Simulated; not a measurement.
Run report: SiC, single-point calculation

SiC (P6₃mc, 4 atoms in the cell), computed with DFT, PBE, plane waves, PAW, no spin polarisation.

The structure derives from a Materials Project entry. The geometry comes from this level: r2SCAN (a point of a series of volumes). It belongs to a series of runs on one base structure; here: volume -4%. Figures and captions count atoms from 1; the log counts them from 0 in places.

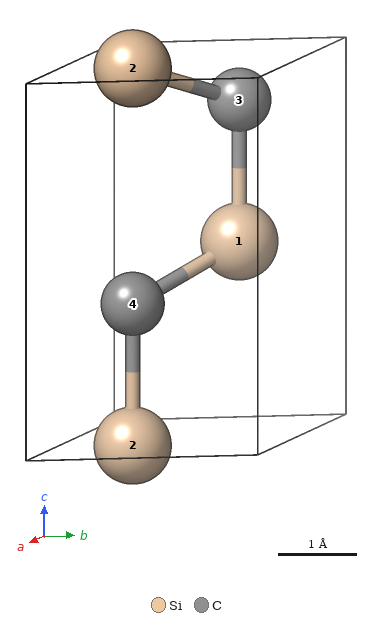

**Figure 1.** The input geometry (ball-and-stick view of the cell of the calculation, seen slightly off an axis; atoms are numbered from 1 in the order of the input).

Input:
```yaml
crystal:
  lattice:
    - [3.0337924483, 0.0, 0.0]
    - [-1.5168962242, 2.6273413301, 0.0]
    - [0.0, 0.0, 4.9798826792]
  atoms:
    - { symbol: Si, position: [0.3333333333, 0.6666666667, 0.499591772] }
    - { symbol: Si, position: [0.6666666667, 0.3333333333, 0.999591772] }
    - { symbol: C, position: [0.3333333333, 0.6666666667, 0.875408228] }
    - { symbol: C, position: [0.6666666667, 0.3333333333, 0.375408228] }
kpoints:
  mp_grid: { grid: [6, 6, 2] }
hamiltonian:
  xc: pbe
scf:
  occupations: { method: fermi_dirac, width: 0.02 }
  n_extra_bands: 5
output:
  forces: true
  stress: true
  eigenvalues: true
basis:
  ecutwfc: 260
```

Hardware: 2 threads of Intel Xeon Gold (Sapphire Rapids), 64 GiB of memory available, shared host.

Run as:
```bash
dft run input.yaml --threads 2 --pin off --max-ram 3686MiB --backend cpu --events-out ev --progress --plain --runs-dir out
```

Output:
```
Warning: basis.ecutwfc = 260 eV is below the records' recommended 420 eV, and the density's cutoff is lower with it unless basis.ecutrho_ratio is high enough to keep the records' density cutoff: compare with a run at a higher cutoff
scf.n_extra_bands = 5 over 8 filled bands (N_el = 16.0): the run solves 13 bands
Engine: dft, x86_64-unknown-linux-gnu
Pseudopotentials: kind: paw
Pseudopotential: Si, paw, valence charge 4, recommended cutoff 420 eV (normal), Si.paw
Pseudopotential: C, paw, valence charge 4, recommended cutoff 420 eV (normal), C.paw
Functional definition: PBE
  parameter kappa = 0.804
  parameter beta = 0.06672455060314922
  exchange = pbe_x(kappa = kappa, mu = beta*pi^2/3)
  correlation = pbe_c(beta = beta)
Crystal: 4 atoms, lattice volume = 39.694 Å³
Basis set: ecut = 260 eV, 373 PW (Γ), exchange–correlation on 32×32×54 points (8 copies of the dense FFT grid, shifted against one another)
Bands: 13, of which v1, the nominal top of the filled ones, is band 8 counted from 1 (7 counted from 0)
Symmetry: 12 space group operations
Space group: P63mc (ITA 186), of the structure as read, at distance tolerance 3.4e-5 Å
k-points: 14 of 72
Non-local potential: Si, projectors of the file, l = 0: 2, l = 1: 2, l = 2: 2
Non-local potential: C, projectors of the file, l = 0: 2, l = 1: 2, l = 2: 1
PAW form: soft (Blöchl's): semilocal exchange-correlation on the pseudo side does not see the compensation charge
PAW one-centre angular grid: Si, 110 points (default); XC on 64 Gauss nodes
PAW one-centre angular grid: C, 110 points (default); XC on 64 Gauss nodes
Initial density: superposition of atomic densities (neutral atoms: chi_scale 0, normalization atom), corrected by the library's trained network
Initial wavefunctions: pseudopotential atomic-orbital guess
Functional: x = pbe(κ = 0.804, μ = 0.2195149727645171), c = pbe(β = 0.06672455060314922)
SCF iter   1: F=—  HF=-1773.365457 eV  |F-HF|=—  |Δ(HF+E_count)|=         —  Δρ=1.56e-2  dr2=4.16e-2  ethr=1.77e-3  ⟨swp⟩=5.6  Hψ=1172  notcnv=0
preconditioner: auto → none  [insulator: Δε(μ)=2.053 eV  Ē_g=12.861 eV  σ=0.020 eV  W_gap=1.00  n_scr=2 (ndim 8)  ℏωp=23.6 eV  f_vac=0.000  D(μ)=0.00/eV (n_scr^D=0)  ε∞_Penn≈4.4]
SCF iter   2: F=—  HF=-1773.362662 eV  |F-HF|=—  |Δ(HF+E_count)|=   2.79e-3  Δρ=6.37e-3  dr2=4.13e-3  ethr=2.60e-4  ⟨swp⟩=2.6  Hψ=444  notcnv=0  defer=14
SCF iter   3: F=—  HF=-1773.364510 eV  |F-HF|=—  |Δ(HF+E_count)|=   1.85e-3  Δρ=3.18e-3  dr2=7.09e-4  ethr=2.58e-5  ⟨swp⟩=3.0  Hψ=320  notcnv=0  defer=14
SCF iter   4: F=—  HF=-1773.365228 eV  |F-HF|=—  |Δ(HF+E_count)|=   7.18e-4  Δρ=1.34e-3  dr2=1.30e-4  ethr=4.43e-6  ⟨swp⟩=1.0  Hψ=168  notcnv=0  defer=14
SCF iter   5: F=—  HF=-1773.365366 eV  |F-HF|=—  |Δ(HF+E_count)|=   1.39e-4  Δρ=2.84e-4  dr2=5.60e-6  ethr=8.15e-7  ⟨swp⟩=2.0  Hψ=280  notcnv=0  defer=14
SCF iter   6: F=—  HF=-1773.365209 eV  |F-HF|=—  |Δ(HF+E_count)|=   1.57e-4  Δρ=3.33e-5  dr2=9.98e-8  ethr=6.25e-10  ⟨swp⟩=6.8  Hψ=960  notcnv=0
SCF iter   7: F=-1773.365209 eV  HF=-1773.365209 eV  |F-HF|=1.19e-9  |Δ(HF+E_count)|=   7.08e-8  Δρ=5.13e-6  dr2=5.42e-9  ethr=6.24e-10  ⟨swp⟩=1.4  Hψ=529  notcnv=0
SCF 1 converged in 7 iterations: F = -1773.365209 eV  dr2 = 5.42e-9
  greatest PAW one-centre occupation: 0.648 electrons in one spin orbital (limit 2), on the C atom at site 3 (counted from 0), in its partial waves of l = 0
```

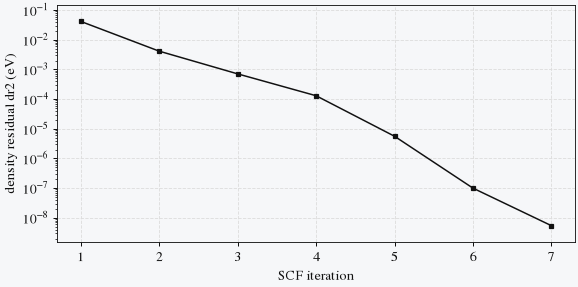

**Figure 2.** Convergence of the self-consistent field: density residual dr2 against the SCF iteration. The residual falls at every step.

```
SCF converged after 7 iterations
Free energy (F): -1773.365209 eV
Harris-Foulkes:  -1773.365209 eV  (|F-HF|=1.19e-9)
Internal energy: -1773.365209 eV  (E = F + TS)
E sigma→0 (E₀):  -1773.365209 eV
Fermi energy:    11.326247 eV
--- Per-component energies (eV) ---
  E_band       = 64.445559
  E_kinetic    = 277.403228
  E_local      = -202.560911  (includes V_loc(G=0)·N_el)
  E_nonlocal   = 101.703756
  E_hartree    = 63.638471
  E_xc         = -213.366662
  E_vxc        = -221.810410  (∫ρ·V_xc dr)
  E_paw        = -1223.478976  (= ΣΔE_a)
  E_vpaw       = -17.567768  (= ΣTr[D̂ρ^β])
  E_aug_tail   = 0.000394  (compensation charges beyond the density's cutoff)
  E_ewald      = -576.704510
  E_smearing   = -0.000000  (= −TS)
  E_closure    = -0.000000  (closes the sum)
  Σ components = -1773.365209   (vs F -1773.365209, Δ=0.00e0)
--- Forces (eV/Å), atoms counted from 1 ---
  atom   1  Si     0.00000000     0.00000000    -0.01580798
  atom   2  Si    -0.00000000    -0.00000000    -0.01580798
  atom   3  C      0.00000000     0.00000000     0.01578518
  atom   4  C     -0.00000000    -0.00000000     0.01578518
  max |Σ_I F_I| component: 4.56e-5 eV/Å
--- Stress (GPa, compression-positive) ---
       15.184752       0.000000       0.000000
       -0.000000      15.184752      -0.000000
        0.000000      -0.000000      14.782344
  P = ⅓ Tr σ = 15.0506 GPa (150.506 kbar)
--- Band table (eV; the first three rows and the last of 14) ---
  k-point 0: bands = ["-5.7643", "-2.0586", "1.2253", "8.8830", "8.8830", "10.0958", "10.2513", "10.2513", "15.2979", "16.7424", "17.1320", "17.1320", "18.2891"]
  k-point 1: bands = ["-4.5281", "-4.5281", "5.6605", "5.6605", "9.5343", "9.5343", "9.5343", "9.5343", "16.4111", "16.4111", "17.7966", "17.7966", "17.7966"]
  k-point 2: bands = ["-5.2679", "-1.6435", "1.6888", "6.6474", "8.1714", "8.6246", "9.7390", "9.9627", "15.2690", "17.2683", "17.5396", "17.8649", "17.9561"]
  k-point 13: bands = ["-0.7942", "-0.7942", "2.3023", "2.3023", "4.3438", "4.3438", "8.4775", "8.4775", "15.4497", "15.4497", "16.3138", "16.3138", "21.0593"]
```

Summary:

| quantity | value |
| --- | --- |
| outcome | converged |
| space group (tolerance 0.01 Å) | P6₃mc (186) |
| electrons treated | 16 |
| free energy | −1773.3652 eV |
| Fermi energy | 11.326 eV |
| gap on the k-point mesh | 2.15 eV |
| pressure | 15.05 GPa |
| largest force (length of the vector) | 0.016 eV/Å |
| peak memory | 0.28 GiB |

Warnings of the run: the cutoff is below the recommended one. The k-point mesh is coarse for a cell of this size, so the results may not be converged.

The PBE single point behind this (4 atoms in its input) took 0.25 s (wall time) on 2 threads of Intel Xeon Gold 6455B (Sapphire Rapids). The machine was shared with other jobs. The program was a development build.
